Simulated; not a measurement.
# LiPS3 (C2/m): G0W0 under other settings

Aim: change settings of a G0W0 run on LiPS3 (C2/m) and see what moves.

Calculated with an electronic-structure code; G0W0 on PBE, plane waves, PAW; PAW set soft_1.

**1. The structure**

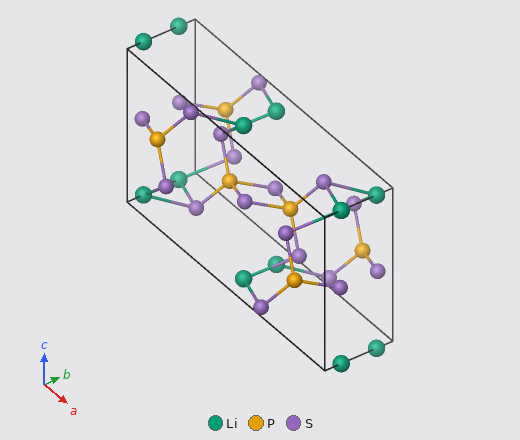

The starting structure, seen slightly off an axis (lithium teal, phosphorus orange, sulfur purple). This picture shows the conventional cell, with its axes. Bonds to atoms that aren't drawn are left out. Some periodic images of atoms are drawn too.

Geometry: measured cell, ions relaxed with PBE. The runs that relaxed it are not among those shown.

**2. The base run: 2×2×2 mesh, 469 empty bands, screening to 100 eV, PAW set soft_1 files**

Now the one-shot GW correction: screening in the RPA, then the self-energy of the levels asked for. This step takes PAW set soft_1 files.

Contents of input.yaml:

```yaml
crystal:
  lattice:
    - [5.5578, -3.5035, 0.0]
    - [5.5578, 3.5035, 0.0]
    - [-3.7957895619, 0.0, 5.3074392707]
  atoms:
    - { symbol: Li, position: [0.7591184309, 0.2408815691, 0.0] }
    - { symbol: Li, position: [0.2408815691, 0.7591184309, 0.0] }
    - { symbol: P, position: [0.1535229576, 0.1535229576, 0.5780140654] }
    - { symbol: P, position: [0.8464770424, 0.8464770424, 0.4219859346] }
    - { symbol: S, position: [0.2240344925, 0.7759655075, 0.5] }
    - { symbol: S, position: [0.7759655075, 0.2240344925, 0.5] }
    - { symbol: S, position: [0.197106774, 0.197106774, 0.3187113102] }
    - { symbol: S, position: [0.802893226, 0.802893226, 0.6812886898] }
    - { symbol: S, position: [0.3227742362, 0.3227742362, 0.940813349] }
    - { symbol: S, position: [0.6772257638, 0.6772257638, 0.059186651] }
kpoints:
  mp_grid: { grid: [2, 2, 2] }
hamiltonian:
  xc: pbe
  pseudopotentials: { kind: paw, paw: { folder: soft_1 } }
scf:
  occupations: { method: fixed }
gw:
  n_empty_bands: 469
  ecut_chi: 100
  qp_bands: [v3, c3]
  qp_kpoints: band_edges
  screening: { model: contour_deformation }
```

Run with:

```
> dft run input.yaml --threads 2 --pin off --max-ram 92160MiB --backend cuda --events-out ev --progress --plain --runs-dir out --devices 1 --max-vram 13GiB
```

Numbers of over 12 decimals in the logs are rounded to 6 here.

What it wrote:

```text
GPUs: using 1 of 1 available (devices: 1).
Engine: dft, x86_64-unknown-linux-gnu
Pseudopotentials: kind: paw
Pseudopotential: Li, paw, valence charge 3, recommended cutoff 420 eV (normal), soft_1/Li.paw
Pseudopotential: P, paw, valence charge 5, recommended cutoff 420 eV (normal), soft_1/P.paw
Pseudopotential: S, paw, valence charge 6, recommended cutoff 420 eV (normal), soft_1/S.paw
Functional definition: PBE
  parameter kappa = 0.804
  parameter beta = 0.066725
  exchange = pbe_x(kappa = kappa, mu = beta*pi^2/3)
  correlation = pbe_c(beta = beta)
device memory: the entry about to start is reckoned to put 1.9 GiB on a device that reports 55.5 GiB free (of which the cap on the GPU budget leaves the run 13.0 GiB)
GPU FFT provider: cuFFT
GPU libraries: cuBLAS 13.8.2, cuFFT 12.4.0, cuSOLVER 12.3.4
Crystal: 10 atoms, lattice volume = 206.690 Å³
Basis set: ecut = 420 eV, 3981 PW (Γ)
Bands: 36, of which v1, the nominal top of the filled ones, is band 26 counted from 1 (25 counted from 0)
Symmetry: 4 space group operations
Space group: C2/m (ITA 12), of the structure as read, at distance tolerance 5.9e-5 Å
k-points: 6 of 8
Non-local potential: Li, projectors of the file, l = 0: 3, l = 1: 2, l = 2: 1
Non-local potential: P, projectors of the file, l = 0: 2, l = 1: 2, l = 2: 1
Non-local potential: S, projectors of the file, l = 0: 2, l = 1: 2, l = 2: 1
PAW form: soft (Blöchl's): semilocal exchange-correlation on the pseudo side does not see the compensation charge
PAW one-centre angular grid: Li, 110 points (default); XC on 96 Gauss nodes
PAW one-centre angular grid: P, 110 points (default); XC on 64 Gauss nodes
PAW one-centre angular grid: S, 110 points (default); XC on 64 Gauss nodes
Initial density: superposition of atomic densities (chi_scale 0.1, normalization cell, long waves kept (reshape's long-wave potential 0.03 eV rms))
Initial wavefunctions: pseudopotential atomic-orbital guess
GPU buffer pool allocated for 91125 grid points (all kernels)
GPU transforms: local potential and band sums: pruned to the plane-wave sphere, on 45×45×45
Functional: x = pbe(κ = 0.804, μ = 0.219515), c = pbe(β = 0.066725)
SCF iter   1: F=—  HF=-7340.619630 eV  |F-HF|=—  |Δ(HF+E_count)|=         —  Δρ=4.46e-2  dr2=6.24e0  ethr=3.10e-3  ⟨swp⟩=5.2  Hψ=1047  notcnv=0  defer=42
preconditioner: auto → Resta (q_TF=auto, 2.168 Å⁻¹)  ε∞=4.0  [insulator: Δε(μ)=2.622 eV  Ē_g=10.392 eV  n_scr=34 (ndim 8)  ℏωp=17.9 eV  f_vac=0.000  ε∞_Penn≈4.0]
SCF iter   2: F=—  HF=-7339.077976 eV  |F-HF|=—  |Δ(HF+E_count)|=    1.54e0  Δρ=2.23e-2  dr2=1.25e0  ethr=3.10e-3  ⟨swp⟩=3.0  Hψ=417  notcnv=0  defer=38
SCF iter   3: F=—  HF=-7338.759098 eV  |F-HF|=—  |Δ(HF+E_count)|=   3.19e-1  Δρ=5.22e-3  dr2=8.02e-2  ethr=2.40e-3  ⟨swp⟩=3.7  Hψ=351  notcnv=0  defer=46
[...]
NSCF: frozen V_eff on 1 k-points
device memory: the entry about to start is reckoned to put 0.8 GiB on a device that reports 40.6 GiB free (of which the cap on the GPU budget leaves the run 13.0 GiB)
NSCF: frozen V_eff on 1 k-points
SCF converged after 9 iterations
Free energy (F): -7338.756914 eV
Harris-Foulkes:  -7338.756914 eV  (|F-HF|=7.02e-9)
Internal energy: -7338.756914 eV  (E = F + TS)
E sigma→0 (E₀):  -7338.756914 eV
Fermi energy:    3.829026 eV
--- Per-component energies (eV) ---
  E_band       = -259.818621
  E_kinetic    = 810.510146
  E_local      = -1404.466832  (includes V_loc(G=0)·N_el)
  E_nonlocal   = 230.144024
  E_hartree    = 427.492773
  E_xc         = -698.474842
  E_vxc        = -642.851954  (∫ρ·V_xc dr)
  E_paw        = -4815.158393  (= ΣΔE_a)
  E_vpaw       = -108.139070  (= ΣTr[D̂ρ^β])
  E_aug_tail   = 0.000510  (compensation charges beyond the density's cutoff)
  E_ewald      = -1888.804300
  E_smearing   = -0.000000  (= −TS)
  E_closure    = 0.000000  (closes the sum)
  Σ components = -7338.756914   (vs F -7338.756914, Δ=0.00e0)
--- Band table (eV; the first three rows and the last of 6) ---
  k-point 0: bands = [... 22 lower, 3.0333, 3.3005, 3.3950, 3.8290, 5.9411, 6.4922, 6.7897, 7.6491, ... 6 higher]
  k-point 1: bands = [... 22 lower, 3.0962, 3.1006, 3.1282, 3.1358, 5.5516, 6.4368, 6.5952, 7.7750, ... 6 higher]
  k-point 2: bands = [... 22 lower, 2.7932, 3.0971, 3.2192, 3.3284, 5.7719, 6.7121, 6.9472, 7.6095, ... 6 higher]
  k-point 5: bands = [... 22 lower, 3.0947, 3.1070, 3.1576, 3.3236, 6.2691, 6.5589, 7.3020, 7.6369, ... 6 higher]
--- G₀W₀: contour deformation, 6 samples at zero and on the imaginary axis and 1 off it, 8 q-points, 469 empty bands' worth ---
  eigenvalues of the whole cell's RPA ε∞ on this k-mesh (on a slab, of 1 + 4πα/V) = 4.5917, 4.8908, 6.3286; static W/v taken at q = 0 is 0.191203
  gw.qp_kpoints: band_edges: 6 of 6 stored k-points solved, in 1 pass; an edge of the gap read off the rows below is read off those points alone
    ik  band        ε_KS         Σx   Σc(E_QP)       V_xc       Z   E_QP_lin       E_QP  E_QP is
     0    24      3.3005   -18.1144     2.1222   -15.3003  0.7436     2.5984     2.6086  root
     0    25      3.3950   -17.7771     2.1095   -14.9670  0.7429     2.6835     2.6944  root
     0    26      3.8290   -18.4675     2.2938   -15.4405  0.7443     3.0846     3.0958  root
     0    27      5.9411   -10.1780    -3.9383   -14.7616  0.7508     6.5957     6.5864  root
     0    28      6.4922    -9.1113    -3.8980   -13.6042  0.7627     7.0938     7.0870  root
     0    29      6.7897   -10.2231    -4.3216   -15.3137  0.7598     7.5712     7.5586  root
     1    24      3.1006   -17.8708     2.4926   -14.5900  0.7352     2.2953     2.3124  root
     1    25      3.1282   -17.8922     2.2618   -14.9008  0.7406     2.3863     2.3987  root
[...]
5    26      3.3236   -18.2382     2.4139   -15.0661  0.7407     2.5521     2.5654  root
     5    27      6.2691    -9.8887    -4.1094   -14.6897  0.7490     6.9724     6.9606  root
     5    28      6.5589    -8.8228    -4.0152   -13.4805  0.7678     7.2091     7.2014  root
     5    29      7.3020    -9.2298    -4.1813   -14.0684  0.7515     7.9691     7.9592  root
```

The job ended after 8.9 s (1 × NVIDIA H100 80GB HBM3 (shared by 6 runs) with 2 threads of AMD EPYC 7R13 (Zen 3), shared host; peak memory 1.4 GiB; 9.2 s of CPU time).

The column dr2 measures how far the density is from self-consistency, as an energy; F and HF (Harris–Foulkes) agree once it is small.

Numbers from this step:

- bands summed: 495
- RPA ε∞ on this mesh (eigenvalues): 4.592, 4.891, 6.329
- plane waves in the screening matrix: 479
- q-points in the mesh: 8
- G0W0 gap on the mesh: 3.117 eV
- k of the valence top: 0, 0, 0
- k of the conduction bottom: 0, 0, -0.5
- starting gap on the mesh: 1.723 eV
- Z at the valence top: 0.7443
- Z at the conduction bottom: 0.7568
- least direct G0W0 gap on the computed points: 3.491 eV

The gap on the mesh goes from 1.72 eV to 3.12 eV, a correction of +1.39 eV. Between the two edge states, bare exchange in place of the xc potential would open the gap by 7.70 eV, and correlation takes back 6.31 eV.

**3. Variant: potentials**

Other atomic data (norm-conserving) test the pseudisation: the cutoff goes from 420 to 1034.03 eV, with the same valence electrons.

This step: G0W0 on PBE, plane waves, norm-conserving pseudopotentials.

input.yaml: that of step 2 with these lines changed.

```diff
@@ -20,3 +20,3 @@
   xc: pbe
-  pseudopotentials: { kind: paw, paw: { folder: soft_1 } }
+  pseudopotentials: { kind: nc }
 scf:
```

What it wrote:

```text
GPUs: using 1 of 1 available (devices: 1).
[...]
GPU FFT provider: cuFFT
GPU libraries: cuBLAS 13.8.2, cuFFT 12.4.0, cuSOLVER 12.3.4
Crystal: 10 atoms, lattice volume = 206.690 Å³
Basis set: ecut = 1034.032677 eV, 15597 PW (Γ)
Bands: 36, of which v1, the nominal top of the filled ones, is band 26 counted from 1 (25 counted from 0)
[... 1 set-up line left out ...]
[...]
k-points: 6 of 8
[...]
GPU buffer pool allocated for 373248 grid points (all kernels)
[...]
SCF iter   1: F=—  HF=-2574.661477 eV  |F-HF|=—  |Δ(HF+E_count)|=         —  Δρ=4.48e-2  dr2=6.14e0  ethr=3.10e-3  ⟨swp⟩=6.0  Hψ=1010  notcnv=0  defer=43
[...]
SCF iter   9: F=-2572.773774 eV  HF=-2572.773774 eV  |F-HF|=6.73e-9  |Δ(HF+E_count)|=   4.40e-8  Δρ=3.37e-6  dr2=3.20e-8  ethr=1.92e-10  ⟨swp⟩=17.8  Hψ=1494  notcnv=0
SCF 1 converged in 9 iterations: F = -2572.773774 eV  dr2 = 3.20e-8
[...]
0    24      3.3016   -18.1096     2.1297   -15.3040  0.7436     2.6159     2.6257  root
     0    25      3.3968   -17.7620     2.1146   -14.9633  0.7428     2.7024     2.7128  root
     0    26      3.8347   -18.4635     2.3010   -15.4472  0.7444     3.1089     3.1195  root
     0    27      5.9367   -10.2212    -3.9292   -14.8060  0.7507     6.6020     6.5923  root
     0    28      6.4969    -9.1277    -3.8980   -13.6292  0.7627     7.1074     7.1004  root
     0    29      6.7875   -10.2871    -4.3131   -15.3780  0.7597     7.5782     7.5652  root
     1    24      3.1051   -17.8588     2.4978   -14.5886  0.7352     2.3163     2.3328  root
     1    25      3.1307   -17.8848     2.2679   -14.9030  0.7405     2.4049     2.4168  root
[...]
5    26      3.3292   -18.2321     2.4211   -15.0693  0.7407     2.5748     2.5876  root
     5    27      6.2622    -9.9312    -4.1012   -14.7338  0.7489     6.9759     6.9636  root
     5    28      6.5556    -8.8680    -4.0103   -13.5285  0.7677     7.2138     7.2058  root
     5    29      7.3065    -9.2516    -4.1812   -14.0985  0.7513     7.9823     7.9721  root
[key lines of the parts left out:]
SCF converged after 9 iterations
Free energy (F): -2572.773774 eV
Fermi energy:    3.834733 eV
```

It took 54 s on 1 × NVIDIA H100 80GB HBM3 (shared by 6 runs) with 2 threads; peak memory 2.2 GiB.

The G0W0 gap on the mesh is 3.098 eV.

Against the base:

```tsv
setting	base	variant
files	PAW set soft_1	norm-conserving
```

```tsv
quantity	variant	base
starting gap on the mesh	1.712	1.723
G0W0 gap on the mesh	3.098	3.117
least direct G0W0 gap on the computed points	3.473	3.491
Z at the valence top	0.744	0.744
Z at the conduction bottom	0.757	0.757
```

**4. Variant: potentials**

This step: G0W0 on PBE, plane waves, PAW.

input.yaml: that of step 3 with these lines changed.

```diff
@@ -20,3 +20,3 @@
   xc: pbe
-  pseudopotentials: { kind: nc }
+  pseudopotentials: { kind: paw, source: dft }
 scf:
```

What it wrote:

```text
GPUs: using 1 of 1 available (devices: 1).
[...]
GPU FFT provider: cuFFT
GPU libraries: cuBLAS 13.8.2, cuFFT 12.4.0, cuSOLVER 12.3.4
Crystal: 10 atoms, lattice volume = 206.690 Å³
Basis set: ecut = 780 eV, 10177 PW (Γ)
Bands: 36, of which v1, the nominal top of the filled ones, is band 26 counted from 1 (25 counted from 0)
[... 1 set-up line left out ...]
[...]
k-points: 6 of 8
[...]
GPU buffer pool allocated for 373248 grid points (all kernels)
[...]
SCF iter   1: F=—  HF=-7340.388721 eV  |F-HF|=—  |Δ(HF+E_count)|=         —  Δρ=4.56e-2  dr2=5.97e0  ethr=3.10e-3  ⟨swp⟩=6.7  Hψ=1089  notcnv=0  defer=42
[...]
SCF iter   9: F=-7338.540439 eV  HF=-7338.540439 eV  |F-HF|=8.31e-9  |Δ(HF+E_count)|=   1.20e-7  Δρ=1.99e-6  dr2=1.05e-8  ethr=1.92e-10  ⟨swp⟩=17.7  Hψ=1374  notcnv=0
SCF 1 converged in 9 iterations: F = -7338.540439 eV  dr2 = 1.05e-8
[...]
0    24      3.3045   -18.1188     2.1298   -15.3066  0.7437     2.6122     2.6221  root
     0    25      3.3989   -17.7804     2.1174   -14.9709  0.7430     2.6963     2.7069  root
     0    26      3.8342   -18.4746     2.3037   -15.4470  0.7445     3.0996     3.1104  root
     0    27      5.9443   -10.2025    -3.9291   -14.7808  0.7509     6.6029     6.5935  root
     0    28      6.4966    -9.1227    -3.8927   -13.6151  0.7628     7.1030     7.0962  root
     0    29      6.7930   -10.2671    -4.3103   -15.3461  0.7598     7.5742     7.5616  root
     1    24      3.1051   -17.8729     2.5002   -14.5928  0.7353     2.3085     2.3252  root
     1    25      3.1323   -17.8952     2.2689   -14.9055  0.7407     2.3996     2.4117  root
[...]
5    26      3.3285   -18.2434     2.4228   -15.0712  0.7408     2.5661     2.5791  root
     5    27      6.2717    -9.9153    -4.1003   -14.7101  0.7490     6.9782     6.9663  root
     5    28      6.5615    -8.8525    -4.0082   -13.5029  0.7678     7.2114     7.2037  root
     5    29      7.3063    -9.2433    -4.1757   -14.0812  0.7515     7.9785     7.9684  root
[key lines of the parts left out:]
SCF converged after 9 iterations
Free energy (F): -7338.540439 eV
Fermi energy:    3.834223 eV
```

Run time: 29 s. Hardware: 1 × NVIDIA H100 80GB HBM3 (shared by 6 runs) with 2 threads; peak memory 1.9 GiB; 41 s of CPU time.

The G0W0 gap on the mesh is 3.109 eV.

Against the base:

```tsv
setting	base	variant
files	PAW set soft_1	hard PAW
```

```tsv
quantity	variant	base
starting gap on the mesh	1.721	1.723
G0W0 gap on the mesh	3.109	3.117
least direct G0W0 gap on the computed points	3.483	3.491
Z at the valence top	0.744	0.744
Z at the conduction bottom	0.757	0.757
```

**5. Variant: frequency model**

A plasmon pole stands in for the full frequency dependence of the screening; this run shows what that costs in accuracy.

This step: G0W0 on PBE, plane waves, PAW; PAW set soft_1.

input.yaml: that of step 4 with these lines changed.

```diff
@@ -20,3 +20,3 @@
   xc: pbe
-  pseudopotentials: { kind: paw, source: dft }
+  pseudopotentials: { kind: paw, paw: { folder: soft_1 } }
 scf:
@@ -28,2 +28,2 @@
   qp_kpoints: band_edges
-  screening: { model: contour_deformation }
+  screening: { model: godby_needs }
```

What it wrote:

```text
GPUs: using 1 of 1 available (devices: 1).
[...]
GPU FFT provider: cuFFT
GPU libraries: cuBLAS 13.8.2, cuFFT 12.4.0, cuSOLVER 12.3.4
Crystal: 10 atoms, lattice volume = 206.690 Å³
Basis set: ecut = 420 eV, 3981 PW (Γ)
Bands: 36, of which v1, the nominal top of the filled ones, is band 26 counted from 1 (25 counted from 0)
[... 1 set-up line left out ...]
[...]
k-points: 6 of 8
[...]
GPU buffer pool allocated for 91125 grid points (all kernels)
[...]
SCF iter   1: F=—  HF=-7340.619630 eV  |F-HF|=—  |Δ(HF+E_count)|=         —  Δρ=4.46e-2  dr2=6.24e0  ethr=3.10e-3  ⟨swp⟩=5.2  Hψ=1047  notcnv=0  defer=42
[...]
SCF iter   9: F=-7338.756914 eV  HF=-7338.756914 eV  |F-HF|=7.02e-9  |Δ(HF+E_count)|=   1.82e-7  Δρ=1.93e-6  dr2=1.12e-8  ethr=1.92e-10  ⟨swp⟩=16.7  Hψ=1257  notcnv=0
SCF 1 converged in 9 iterations: F = -7338.756914 eV  dr2 = 1.12e-8
[...]
0    24      3.3005   -18.1144     2.1521   -15.3003  0.7683     2.6352     2.6385  root
     0    25      3.3950   -17.7771     2.1309   -14.9670  0.7691     2.7121     2.7158  root
     0    26      3.8290   -18.4675     2.3270   -15.4405  0.7675     3.1250     3.1289  root
     0    27      5.9411   -10.1780    -3.8649   -14.7616  0.7773     6.6635     6.6598  root
     0    28      6.4922    -9.1113    -3.8370   -13.6042  0.7844     7.1512     7.1481  root
     0    29      6.7897   -10.2231    -4.2581   -15.3137  0.7820     7.6283     7.6222  root
     1    24      3.1006   -17.8708     2.4976   -14.5900  0.7657     2.3108     2.3175  root
     1    25      3.1282   -17.8922     2.2812   -14.9008  0.7675     2.4148     2.4181  root
[...]
5    26      3.3236   -18.2382     2.4349   -15.0661  0.7666     2.5817     2.5863  root
     5    27      6.2691    -9.8887    -4.0301   -14.6897  0.7768     7.0447     7.0400  root
     5    28      6.5589    -8.8228    -3.9649   -13.4805  0.7882     7.2552     7.2517  root
     5    29      7.3020    -9.2298    -4.0984   -14.0684  0.7784     8.0442     8.0422  root
[key lines of the parts left out:]
SCF converged after 9 iterations
Free energy (F): -7338.756914 eV
Fermi energy:    3.829026 eV
```

The job ended after 30 s (1 × NVIDIA H100 80GB HBM3 (shared by 6 runs) with 2 threads; peak memory 1.5 GiB; 41 s of CPU time).

The G0W0 gap on the mesh is 3.144 eV.

Against the base:

```tsv
setting	base	variant
frequency model	contour deformation	plasmon pole
```

```tsv
quantity	variant	base
starting gap on the mesh	1.723	1.723
G0W0 gap on the mesh	3.144	3.117
least direct G0W0 gap on the computed points	3.531	3.491
Z at the valence top	0.768	0.744
Z at the conduction bottom	0.780	0.757
```

**6. Outcome**

```
base            : 3.12 eV, 8.9 s
potentials      : 3.10 eV, 54 s
potentials      : 3.11 eV, 29 s
frequency model : 3.14 eV, 30 s
```

In words: Potentials: the gap moves by −0.02 eV and the time by a factor of 6.0 (the plane-wave cutoff goes from 420 to 1034.03 eV). Potentials: the gap moves by −0.01 eV and the time by a factor of 3.3 (the plane-wave cutoff goes from 420 to 780 eV). Frequency model: the gap moves by +0.03 eV and the time by a factor of 3.4. All runs here use a coarse mesh and modest cutoffs; they test settings and are not final values. The 2×2×2 mesh is coarse for this cell (its supercell is 13 Å along the shortest edge). The RPA ε∞ on it, from the PBE start, is 4.59, 4.89 and 6.33; such meshes misread the long-range screening, most where the gap is narrow.

[Paths, hosts, dates, memory and timing lines, banners, echoed tables and standing remarks are left out of the program output.]

[Logs are printed without paths, hosts, clocks, repeated set-up lines and the standing remarks that a program may print on its own settings, such as how far it seeks lower states.]

[Runs of the session that timed out or met a known fault of the program may be left out.]

[Cells called generated may have been cut or substituted from an entry of the Crystallography Open Database or the Materials Project.]

[Hosts, paths, dates, database ids (printed as entryN), source tags and the programs' standing remarks are cut or masked in the printed files.]
